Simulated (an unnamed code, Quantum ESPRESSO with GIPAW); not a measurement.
**Shieldings and field gradients in Na3MoO3F3**

What would the 19F NMR spectrum of Na3MoO3F3 look like, and which site gives which line?

Method: DFT, PBEsol, plane-wave PAW (pslibrary 1.0.0 recipes), scalar-relativistic, GIPAW; a patched development version of the program, in Quantum ESPRESSO with GIPAW 8.0dev (patched build).

### 1. Starting point

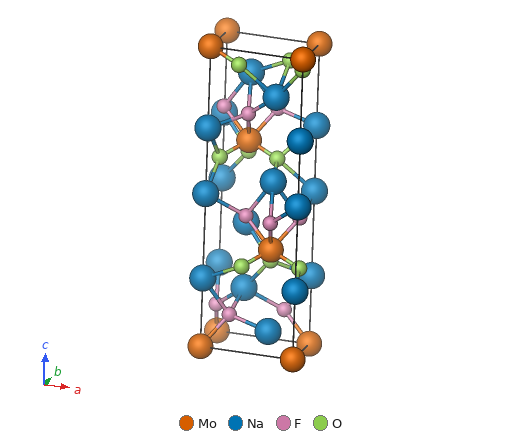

The starting structure, seen slightly off an axis (molybdenum orange, sodium blue, fluorine pink, oxygen green). This picture shows the conventional cell, with its axes. Bonds to atoms that aren't drawn are left out. Some periodic images of atoms are drawn too.

The cell is an entry of the Crystallography Open Database; it need not be the form that is stable at ambient conditions.

This structure had its atoms relaxed beforehand (DFT, PBEsol, plane-wave PAW (pslibrary 1.0.0 recipes), Quantum ESPRESSO with GIPAW), starting from the database entry, since shieldings follow bond lengths closely.

### 2. The SCF step

The shielding is a linear response of the occupied states, which this run provides. It is converged far beyond what an energy needs, since the response uses the wavefunctions themselves. No empty states are asked for: the response is solved without them. The mesh has a spacing of 0.34 Å⁻¹ at most. The PAW files were made with ld1.x from the pslibrary 1.0.0 recipes, with GIPAW reconstruction switched on (the recipe of F slightly mended, as the packaged one fails to give a sound file).

scf.in

```
&control
  calculation = 'scf'
  prefix = 'x'
  outdir = './tmp/'
  pseudo_dir = './'
/
&system
  ibrav = 0
  nat = 10
  ntyp = 4
  ecutwfc = 75
  ecutrho = 450
  nbnd = 40
/
&electrons
  conv_thr = 1.0d-10
  mixing_beta = 0.7
  electron_maxstep = 100
/
ATOMIC_SPECIES
  Mo 95.950 Mo.pbesol-spn-kjpaw_psl.1.0.0-gipaw.UPF
  Na 22.990 Na.pbesol-spn-kjpaw_psl.1.0.0-gipaw.UPF
  F 18.998 F.pbesol-n-kjpaw_psl.1.0.0-gipaw.UPF
  O 15.999 O.pbesol-n-kjpaw_psl.1.0.0-gipaw.UPF
CELL_PARAMETERS angstrom
  2.81541682 1.62548166 4.84882938
  -2.81541682 1.62548166 4.84882938
  0.00000000 -3.25096332 4.84882938
ATOMIC_POSITIONS crystal
  Mo -0.00089688 -0.00089688 -0.00089688
  Na 0.49044081 0.49044081 0.49044081
  Na 0.27119659 0.27119659 0.27119659
  Na 0.77193477 0.77193477 0.77193477
  F 0.87045722 0.64512330 0.17365037
  F 0.64512330 0.17365037 0.87045722
  F 0.17365037 0.87045722 0.64512330
  O 0.09535264 0.30805025 0.74639092
  O 0.30805025 0.74639092 0.09535264
  O 0.74639092 0.09535264 0.30805025
K_POINTS automatic
  4 4 4 0 0 0
```

The run is started by

```bash
mpirun -np 4 pw.x -nk 4 -in scf.in > scf.out
```

Log:

```text
using ibrav=0 with symmetry is DISCOURAGED, use correct ibrav instead

     bravais-lattice index     =            0
     lattice parameter (alat)  =      11.0318  a.u.
     unit-cell volume          =     898.4823 (a.u.)^3
     number of atoms/cell      =           10
     number of atomic types    =            4
     number of electrons       =        80.00
     number of Kohn-Sham states=           40
     kinetic-energy cutoff     =      75.0000  Ry
     charge density cutoff     =     450.0000  Ry
     scf convergence threshold =      1.0E-10
     mixing beta               =       0.7000
     number of iterations used =            8  plain     mixing
     Exchange-correlation= SLA-PW-PSX-PSC
                           (   1   4  10   8   0   0   0)
[...]
Mo               14.00    95.95000     Mo( 1.00)
     Na                9.00    22.99000     Na( 1.00)
     F                 7.00    18.99800     F ( 1.00)
     O                 6.00    15.99900     O ( 1.00)

      3 Sym. Ops. (no inversion) found
[...]
number of k points=    14
[...]
Dense  grid:   144781 G-vectors     FFT dimensions: (  75,  75,  75)

     Smooth grid:    78891 G-vectors     FFT dimensions: (  64,  64,  64)

     Initial potential from superposition of free atoms

     starting charge      79.9799, renormalised to      80.0000
     Starting wfcs are   49 randomized atomic wfcs

     Self-consistent Calculation

     iteration #  1     ecut=    75.00 Ry     beta= 0.70
     Davidson diagonalization with overlap
     ethr =  1.00E-02,  avg # of iterations =  1.0

     total energy              =    -983.79982679 Ry
     estimated scf accuracy    <       2.84700998 Ry

     iteration #  2     ecut=    75.00 Ry     beta= 0.70
     Davidson diagonalization with overlap
     ethr =  3.56E-03,  avg # of iterations = 11.4

     total energy              =    -983.53283289 Ry
     estimated scf accuracy    <      14.70336222 Ry

     iteration #  3     ecut=    75.00 Ry     beta= 0.70
     Davidson diagonalization with overlap
     ethr =  3.56E-03,  avg # of iterations =  6.5

     total energy              =    -985.34911650 Ry
     estimated scf accuracy    <       0.41279414 Ry

[...]
c_bands:  1 eigenvalues not converged
     c_bands: 2 eigenvalues not converged on the other pools
[...]
total energy              =    -985.61173574 Ry
[...]
iteration # 19     ecut=    75.00 Ry     beta= 0.70
     Davidson diagonalization with overlap
     ethr =  1.47E-11,  avg # of iterations =  3.4

     total energy              =    -985.61173574 Ry
     estimated scf accuracy    <          1.1E-09 Ry

     iteration # 20     ecut=    75.00 Ry     beta= 0.70
     Davidson diagonalization with overlap
     ethr =  1.42E-12,  avg # of iterations =  7.2

     End of self-consistent calculation
     [one-electron energies left out]

!    total energy              =    -985.61173574 Ry
     total all-electron energy =    -10114.561828 Ry
     estimated scf accuracy    <          1.8E-11 Ry

     The total energy is the sum of the following terms:
     one-electron contribution =    -390.82048549 Ry
     hartree contribution      =     234.16705332 Ry
     xc contribution           =    -113.01895941 Ry
     ewald contribution        =    -390.34976462 Ry
     one-center paw contrib.   =    -325.58957954 Ry

     convergence has been achieved in  20 iterations
[...]
JOB DONE.
```

It converged in 20 cycles to an estimated accuracy of 2e-11 Ry, on 14 irreducible k-points.

### 3. Magnetic response

A uniform field breaks periodicity, so gipaw.x applies it as a wave of small q and takes the limit. It solves for the first-order states, builds the induced current and gets the field at each nucleus by Biot–Savart; the PAW spheres add what the smooth waves miss near the nuclei. pawproj makes the reconstruction use the PAW data sets' own projectors.

nmr.in

```
&inputgipaw
  job = 'nmr'
  prefix = 'x'
  tmp_dir = './tmp/'
  restart_mode = 'from_scratch'
  verbosity = 'low'
  q_gipaw = 0.01
  spline_ps = .true.
  conv_threshold = 1.0d-11
  use_nmr_macroscopic_shape = .false.
  pawproj(1) = .true.
  pawproj(2) = .true.
  pawproj(3) = .true.
  pawproj(4) = .true.
/
```

The run is started by

```bash
mpirun -np 4 gipaw.x -in nmr.in > nmr.out
```

Log:

```text
[banner, memory and clock lines left out]
[a note of our patched build left out]

     Parallelizing q-star over 1 images

     IMPORTANT: XC functional enforced from input :
     Exchange-correlation= PBESOL
                           (   1   4  10   8   0   0   0)
     Any further DFT definition will be discarded
     Please, verify this is what you really want

[...]
projs nearly linearly dependent: l=0  n1,n2= 1, 2  s=  0.99483291
[...]
WARNING: some symmetry operations do not permute x, y and z, so the susceptibility and the shape term are
     wrong: all shieldings move alike (in wurtzite BN nosym gave 13 and 6 ppm more at 3 and 6 points an axis).
     Run pw.x with nosym, and raise the mesh until the susceptibility stays

     alpha_pv=    120.9698 eV

     spline_ps is .false., expect some extrapolation errors

     q-space interpolation up to    90.00 Rydberg

     GIPAW job: nmr
     NMR macroscopic correction: no
[...]
Computing the magnetic susceptibility     isolve=0    ethr=  0.1000E-10
     Starting from scratch
     k-point #    1 of    14      pool #  1
[...]
End of magnetic susceptibility calculation

     f-sum rule (1st term):
           -68.0735         -0.0000          0.0000
             0.0000        -68.0735          0.0000
            -0.0000          0.0000        -68.1235

     f-sum rule (2nd term):
            -2.8232          0.0000          0.0000
            -0.0000         -2.8232          0.0000
             0.0000          0.0000         -2.7731

     f-sum rule (should be   -70.8906):
           -70.8967         -0.0000          0.0000
             0.0000        -70.8967          0.0000
            -0.0000          0.0000        -70.8966

[... susceptibilities left out ...]
     Contributions to the NMR chemical shifts: -------------------------------

     Macroscopic shape contribution in ppm:                    0.00
             0.0000          0.0000          0.0000
             0.0000          0.0000          0.0000
             0.0000          0.0000          0.0000

     Core contribution in ppm:

     Atom  1  Mo  pos: ( -0.000000  0.000000 -0.002235)  core sigma:        3895.18
     Atom  2  Na  pos: ( -0.000000 -0.000000  1.222068)  core sigma:         376.66
     Atom  3  Na  pos: (  0.000000  0.000000  0.675761)  core sigma:         376.66
     Atom  4  Na  pos: (  0.000000  0.000000  1.923488)  core sigma:         376.66
     Atom  5  F   pos: (  0.108673  0.325297  1.403061)  core sigma:         305.83
     Atom  6  F   pos: (  0.227379 -0.256762  1.403061)  core sigma:         305.83
     Atom  7  F   pos: ( -0.336052 -0.068535  1.403061)  core sigma:         305.83
     Atom  8  O   pos: ( -0.102578 -0.303328  0.955009)  core sigma:         270.50
     Atom  9  O   pos: ( -0.211400  0.240499  0.955009)  core sigma:         270.50
     Atom 10  O   pos: (  0.313979  0.062828  0.955009)  core sigma:         270.50

     Bare contribution in ppm:

     Atom  1  Mo  pos: ( -0.000000  0.000000 -0.002235)  bare sigma:        -297.59
[...]
Atom  2  Na  pos: ( -0.000000 -0.000000  1.222068)  bare sigma:         129.76
[...]
Atom  3  Na  pos: (  0.000000  0.000000  0.675761)  bare sigma:         130.08
[...]
Atom  4  Na  pos: (  0.000000  0.000000  1.923488)  bare sigma:         129.26
[...]
Atom  5  F   pos: (  0.108673  0.325297  1.403061)  bare sigma:          95.67
[...]
Atom  6  F   pos: (  0.227379 -0.256762  1.403061)  bare sigma:          95.67
[...]
Atom  7  F   pos: ( -0.336052 -0.068535  1.403061)  bare sigma:          95.67
[...]
Atom  8  O   pos: ( -0.102578 -0.303328  0.955009)  bare sigma:        -113.66
[...]
Atom  9  O   pos: ( -0.211400  0.240499  0.955009)  bare sigma:        -113.66
[...]
Atom 10  O   pos: (  0.313979  0.062828  0.955009)  bare sigma:        -113.66
[...]
Diamagnetic contribution in ppm:

     Atom  1  Mo  pos: ( -0.000000  0.000000 -0.002235)  dia sigma:         -16.12
[...]
Atom  2  Na  pos: ( -0.000000 -0.000000  1.222068)  dia sigma:         108.20
[...]
Atom  3  Na  pos: (  0.000000  0.000000  0.675761)  dia sigma:         108.20
[...]
Atom  4  Na  pos: (  0.000000  0.000000  1.923488)  dia sigma:         108.18
[...]
Atom  5  F   pos: (  0.108673  0.325297  1.403061)  dia sigma:          43.12
[...]
Atom  6  F   pos: (  0.227379 -0.256762  1.403061)  dia sigma:          43.12
[...]
Atom  7  F   pos: ( -0.336052 -0.068535  1.403061)  dia sigma:          43.12
[...]
Atom  8  O   pos: ( -0.102578 -0.303328  0.955009)  dia sigma:          17.10
[...]
Atom  9  O   pos: ( -0.211400  0.240499  0.955009)  dia sigma:          17.10
[...]
Atom 10  O   pos: (  0.313979  0.062828  0.955009)  dia sigma:          17.10
[...]
Paramagnetic contribution in ppm:

     Atom  1  Mo  pos: ( -0.000000  0.000000 -0.002235)  para sigma:       -5204.67
[...]
Atom  2  Na  pos: ( -0.000000 -0.000000  1.222068)  para sigma:         601.07
[...]
Atom  3  Na  pos: (  0.000000  0.000000  0.675761)  para sigma:         608.67
[...]
Atom  4  Na  pos: (  0.000000  0.000000  1.923488)  para sigma:         602.27
[...]
Atom  5  F   pos: (  0.108673  0.325297  1.403061)  para sigma:         180.38
[...]
Atom  6  F   pos: (  0.227379 -0.256762  1.403061)  para sigma:         180.38
[...]
Atom  7  F   pos: ( -0.336052 -0.068535  1.403061)  para sigma:         180.38
[...]
Atom  8  O   pos: ( -0.102578 -0.303328  0.955009)  para sigma:        -316.59
[...]
Atom  9  O   pos: ( -0.211400  0.240499  0.955009)  para sigma:        -316.59
[...]
Atom 10  O   pos: (  0.313979  0.062828  0.955009)  para sigma:        -316.59
[...]
Paramagnetic US occ-occ contribution in ppm:

     Atom  1  Mo  pos: ( -0.000000  0.000000 -0.002235)  para_oo sigma:         -24.07
[...]
Atom  2  Na  pos: ( -0.000000 -0.000000  1.222068)  para_oo sigma:          -2.47
[...]
Atom  3  Na  pos: (  0.000000  0.000000  0.675761)  para_oo sigma:          -2.31
[...]
Atom  4  Na  pos: (  0.000000  0.000000  1.923488)  para_oo sigma:          -2.28
[...]
Atom  5  F   pos: (  0.108673  0.325297  1.403061)  para_oo sigma:          -0.13
[...]
Atom  6  F   pos: (  0.227379 -0.256762  1.403061)  para_oo sigma:          -0.13
[...]
Atom  7  F   pos: ( -0.336052 -0.068535  1.403061)  para_oo sigma:          -0.13
[...]
Atom  8  O   pos: ( -0.102578 -0.303328  0.955009)  para_oo sigma:           0.98
[...]
Atom  9  O   pos: ( -0.211400  0.240499  0.955009)  para_oo sigma:           0.98
[...]
Atom 10  O   pos: (  0.313979  0.062828  0.955009)  para_oo sigma:           0.98
[...]
Paramagnetic US L_R Q_R contribution in ppm:

     Atom  1  Mo  pos: ( -0.000000  0.000000 -0.002235)  para_lq sigma:         757.02
[...]
Atom  2  Na  pos: ( -0.000000 -0.000000  1.222068)  para_lq sigma:        -661.08
[...]
Atom  3  Na  pos: (  0.000000  0.000000  0.675761)  para_lq sigma:        -661.07
[...]
Atom  4  Na  pos: (  0.000000  0.000000  1.923488)  para_lq sigma:        -660.74
[...]
Atom  5  F   pos: (  0.108673  0.325297  1.403061)  para_lq sigma:        -314.67
[...]
Atom  6  F   pos: (  0.227379 -0.256762  1.403061)  para_lq sigma:        -314.67
[...]
Atom  7  F   pos: ( -0.336052 -0.068535  1.403061)  para_lq sigma:        -314.67
[...]
Atom  8  O   pos: ( -0.102578 -0.303328  0.955009)  para_lq sigma:        -224.30
[...]
Atom  9  O   pos: ( -0.211400  0.240499  0.955009)  para_lq sigma:        -224.30
[...]
Atom 10  O   pos: (  0.313979  0.062828  0.955009)  para_lq sigma:        -224.30
[...]
Total NMR chemical shifts in ppm: ---------------------------------------
     (adopting the Simpson convention for anisotropy and asymmetry)-----------

     Atom  1  Mo  pos: ( -0.000000  0.000000 -0.002235)  Total sigma:        -890.25
          -813.6604          2.3019          0.0000
            -2.3019       -813.6604         -0.0000
             0.0000         -0.0000      -1043.4305

     Mo      1    anisotropy:   -229.77    eta:    0.0000
[...]
Atom  2  Na  pos: ( -0.000000 -0.000000  1.222068)  Total sigma:         552.13
           554.0780         -1.8883         -0.0000
             1.8883        554.0780          0.0000
            -0.0000         -0.0000        548.2458

     Na      2    anisotropy:     -5.83    eta:    0.0000
[...]
Atom  3  Na  pos: (  0.000000  0.000000  0.675761)  Total sigma:         560.23
           567.6121         -1.7204          0.0000
             1.7204        567.6121         -0.0000
             0.0000         -0.0000        545.4583

     Na      3    anisotropy:    -22.15    eta:    0.0000
[...]
Atom  4  Na  pos: (  0.000000  0.000000  1.923488)  Total sigma:         553.35
           550.7713          2.7691         -0.0000
            -2.7691        550.7713         -0.0000
            -0.0000         -0.0000        558.5098

     Na      4    anisotropy:      7.74    eta:    0.0000
[...]
Atom  5  F   pos: (  0.108673  0.325297  1.403061)  Total sigma:         310.20
           304.0096         -5.7046         21.4274
            -4.0342        320.1014        -35.8285
            11.2690         -8.8547        306.4786

     F       5    anisotropy:     47.47    eta:    0.6750
[...]
Atom  6  F   pos: (  0.227379 -0.256762  1.403061)  Total sigma:         310.20
[... its tensor is left out ...]
     Atom  7  F   pos: ( -0.336052 -0.068535  1.403061)  Total sigma:         310.20
[... its tensor is left out ...]
     Atom  8  O   pos: ( -0.102578 -0.303328  0.955009)  Total sigma:        -365.97
          -588.6061       -189.4885        -16.5380
          -190.3163       -221.8047         88.4275
           -43.6064        149.3027       -287.4945

     O       8    anisotropy:   -456.35    eta:    0.9281
[...]
Atom  9  O   pos: ( -0.211400  0.240499  0.955009)  Total sigma:        -365.97
[... its tensor is left out ...]
     Atom 10  O   pos: (  0.313979  0.062828  0.955009)  Total sigma:        -365.97
[... its tensor is left out ...]
```

Hardware: 4 MPI ranks.

The f-sum rule is met to 0.0061 of 70.9 (0.009 %). Converged shieldings require that this miss be small, but a small miss does not prove them. gipaw.x warns that with these symmetry operations the susceptibility and the shape term are unreliable; the other terms are not touched.

From the symmetric part of each tensor, with principal values σ11 ≤ σ22 ≤ σ33: σ_iso is their mean, the span is σ33 − σ11 and the skew 3(σ_iso − σ22)/span. (gipaw.x prints an anisotropy in another convention.)

```tsv
site	atom no.	atoms in cell	σ_iso (ppm)	span (ppm)	skew
Mo	1	1	-890	230	-1.00
Na(1)	2	1	552.1	5.8	-1.00
Na(2)	3	1	560.2	22.2	-1.00
Na(3)	4	1	553.4	7.7	1.00
F	5	3	310.2	58.2	0.27
O	8	3	-366.0	597.5	-0.05
```

The macroscopic shape term is switched off. For a spherical sample the valence susceptibility of this run would add about 3 ppm to every site, a rough estimate, since the susceptibility converges slowly and lacks part of the PAW terms, above all in hexagonal and trigonal cells. Differences within the crystal don't depend on it, but shieldings of different compounds can't be compared to better than a few ppm without it.

An axis of order three or more runs through Mo, Na(1), Na(2) and Na(3), so two principal values coincide and the skew is ±1. In this run the largest span is that of O (site symmetry 1), with principal values -670.2, -355.0 and -72.7 ppm. On O the most shielded direction lies 5° off its short bond to Mo.

How the isotropic values are made up (ppm). The core part is that of the free atom's core; bare is the current of the smooth valence states; the last two are what the PAW spheres add to the diamagnetic and the paramagnetic current:

```tsv
site	core	bare	reconstruction, dia	reconstruction, para
Mo	3895.2	-297.6	-16.1	-4471.7
Na(1)	376.7	129.8	108.2	-62.5
Na(2)	376.7	130.1	108.2	-54.7
Na(3)	376.7	129.3	108.2	-60.7
F	305.8	95.7	43.1	-134.4
O	270.5	-113.7	17.1	-539.9
```

### 4. Quadrupolar couplings

23Na, 17O and 95Mo have a quadrupole moment, which couples to the field gradient and broadens the lines. The gradient is a property of the ground-state density and needs no response; it is taken from a second code that counts the whole PAW charge. C_Q = eQV_zz/h, with Q = 0.104 barn for 23Na, -0.02558 barn for 17O, -0.022 barn for 95Mo.

This step: DFT, PBEsol, plane-wave PAW, default files (PAW set soft_2), scalar-relativistic, field gradients (unnamed code), on the same atoms.

input.yaml

```yaml
crystal:
  lattice:
    - [2.8154168227, 1.6254816605, 4.8488293769]
    - [-2.8154168227, 1.6254816605, 4.8488293769]
    - [0.0, -3.2509633209, 4.8488293769]
  atoms:
    - { symbol: Mo, position: [-0.0008968813, -0.0008968813, -0.0008968813] }
    - { symbol: Na, position: [0.4904408065, 0.4904408065, 0.4904408065] }
    - { symbol: Na, position: [0.2711965934, 0.2711965934, 0.2711965934] }
    - { symbol: Na, position: [0.7719347692, 0.7719347692, 0.7719347692] }
    - { symbol: F, position: [0.870457224, 0.6451232966, 0.173650373] }
    - { symbol: F, position: [0.6451232966, 0.173650373, 0.870457224] }
    - { symbol: F, position: [0.173650373, 0.870457224, 0.6451232966] }
    - { symbol: O, position: [0.0953526449, 0.308050254, 0.7463909197] }
    - { symbol: O, position: [0.308050254, 0.7463909197, 0.0953526449] }
    - { symbol: O, position: [0.7463909197, 0.0953526449, 0.308050254] }
kpoints:
  mp_grid: { grid: [4, 4, 4] }
scf:
  occupations: { method: fixed }
hamiltonian:
  xc: pbesol
  pseudopotentials: { kind: paw, frozen_core: stored }
output:
  forces: false
  stress: false
  efg: { quadrupole_moments_barn: { Mo: -0.022, Na: 0.104, O: -0.02558 } }
```

The run is started by

```bash
dft run input.yaml --threads 4 --pin off --max-ram 8192MiB --backend cpu --events-out ev --progress --plain --runs-dir out
```

Log:

```text
[... set-up, SCF cycles and energies left out ...]
--- PAW observables at the nuclei: V_zz in 10²¹ V/m², potentials from the cell's mean, atoms counted from 1 ---
  atom   1  Mo V_zz =    +8.458177   η = 0.0000   by run symmetry: allowed   C_q = -4.4994 MHz
  atom   2  Na V_zz =    +0.200168   η = 0.0000   by run symmetry: allowed   C_q = +0.5034 MHz
  atom   3  Na V_zz =    +0.755624   η = 0.0000   by run symmetry: allowed   C_q = +1.9002 MHz
  atom   4  Na V_zz =    +0.115895   η = 0.0000   by run symmetry: allowed   C_q = +0.2914 MHz
  atom   5  F  V_zz =    +7.106404   η = 0.0903   by run symmetry: allowed
  atom   6  F  V_zz =    +7.106404   η = 0.0903   by run symmetry: allowed
  atom   7  F  V_zz =    +7.106404   η = 0.0903   by run symmetry: allowed
  atom   8  O  V_zz =    +1.849197   η = 0.2634   by run symmetry: allowed   C_q = -1.1438 MHz
  atom   9  O  V_zz =    +1.849197   η = 0.2634   by run symmetry: allowed   C_q = -1.1438 MHz
  atom  10  O  V_zz =    +1.849197   η = 0.2634   by run symmetry: allowed   C_q = -1.1438 MHz
[the lines on potentials at the nuclei are left out]
```

Elapsed: 3.1 s, on 4 threads; peak memory 0.43 GiB.

Among nuclei of half-integer spin the second-order effect is largest for 95Mo on Mo (spin 5/2, C_Q -4.50 MHz): at 9.4 T it moves the centre of gravity of the MAS line by -177 ppm from δ_iso, and by a quarter of that at twice the field, by δ_Q = −(3/40)(C_Q/ν0)²(1 + η²/3)[I(I+1) − 3/4]/[I²(2I−1)²] × 10⁶ ppm with ν0 = 26.2 MHz.

[end of part 1 of 2]

[Banner, clock, file and message-heading lines were taken out of the pw.x and gipaw.x logs.]

[Logs are printed without paths, hosts, clocks, repeated set-up lines and the standing remarks that a program may print on its own settings, such as how far it seeks lower states.]

[Hosts, paths, dates, database ids (printed as entryN), source tags and the programs' standing remarks are cut or masked in the printed files.]

[Where no reference line passes its bar on scatter, no shift is given, so a measured shift of this compound may stand uncompared.]
